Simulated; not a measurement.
# Single-point calculation of CH6AlSi (charge +1)

System: CH6AlSi, charge +1.
Method: RKS r2SCAN-D4/def2-TZVPP.

The geometry is a minimum found at another level. The geometry comes from this level: PBE0-D4/def2-TZVP.

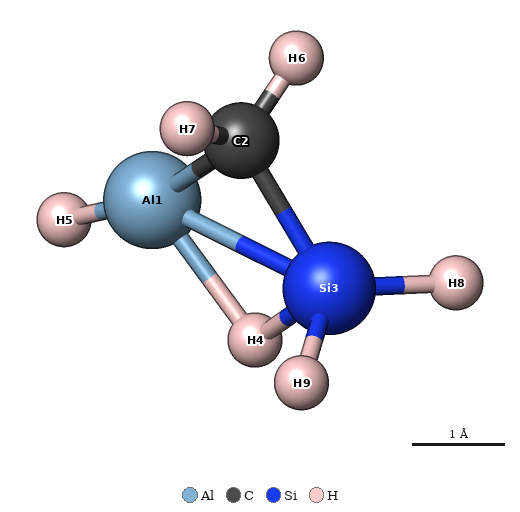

Fig. 1: The input geometry (ball-and-stick view, seen at a tilt; atoms are numbered from 1 in the order of the input). Sticks mark near contacts. Bond lengths as drawn: Al–C 1.91 Å, Al–H 1.56 to 1.89 Å, Al–Si 2.58 Å, C–H 1.09 Å, C–Si 1.87 Å and H–Si 1.47 to 1.62 Å.

**Key numbers**

```tsv
quantity	value
outcome	converged
total energy	−15600.2320 eV
mean-field energy	−15600.2010 eV
dispersion energy	−0.0310 eV
SCF solution under orbital rotations	stable
hardware	2 threads of Arm Neoverse V1, 95 GiB of memory available, shared host
wall time	6 s (CPU time 11 s)
peak memory	0.24 GiB
```

**Input file**
```yaml
crystal:
  periodic: [false, false, false]
  atoms:
    - {symbol: Al, position_ang: [-0.403079, 0.959033, -1.107272]}
    - {symbol: C, position_ang: [1.016886, 0.356911, 0.026207]}
    - {symbol: Si, position_ang: [-0.235729, -0.835785, 0.744564]}
    - {symbol: H, position_ang: [-1.445290, -0.337962, -0.203057]}
    - {symbol: H, position_ang: [-1.305659, 1.669119, -2.155924]}
    - {symbol: H, position_ang: [1.858754, -0.118329, -0.482322]}
    - {symbol: H, position_ang: [1.400182, 1.095175, 0.734244]}
    - {symbol: H, position_ang: [-0.119769, -2.253250, 0.357081]}
    - {symbol: H, position_ang: [-0.766287, -0.534913, 2.086489]}
basis:
  gaussian: {orbitals: def2-TZVPP}
total_charge: 1
hamiltonian: {xc: r2scan, dispersion: d4}
```

Command:
```bash
dft run in.yaml --threads 2 --pin off --events-out ev --progress --plain --max-ram 4352MiB
```

**The program's output**
```
Functional definition: r2SCAN
  name "r2SCAN"
  cite "Furness, Kaplan, Ning, Perdew & Sun, J. Phys. Chem. Lett. 11, 8208 (2020) doi:10.1021/acs.jpclett.0c02405"
  cite "Furness, Kaplan, Ning, Perdew & Sun, J. Phys. Chem. Lett. 11, 9248 (2020) doi:10.1021/acs.jpclett.0c03077"
  parent r2scan
  parameter k0 = 0.174
  parameter k1 = 0.065
  parameter a1 = 4.9479
  exchange = r2scan_x(k0 = k0, k1 = k1, a1 = a1)
  correlation = r2scan_c
1091 factors; their error is unknown
mean field evaluation 1: about -15585.2041 eV, gradient 8.0e1 eV
mean field evaluation 2: about -15550.1486 eV, gradient 1.2e2 eV
mean field evaluation 4: about -15600.0977 eV, gradient 6.0e0 eV
mean field evaluation 8: about -15600.2264 eV, gradient 1.5e-1 eV
mean field evaluation 16: about -15600.2010 eV, gradient 1.4e-4 eV
mean field -15600.20100577 eV, -573.2968127661 hartree, gradient 2.8e-5 eV, S^2 0.000000; 0 other end points of the search recorded, 0 dependent functions left out
reference -15600.20102014 eV, -573.2968132940 hartree; 19, 19 occupied and 180, 180 virtual orbitals, 1091 factors
Total energy: -15600.23198308 eV, -573.2979511613 hartree
```
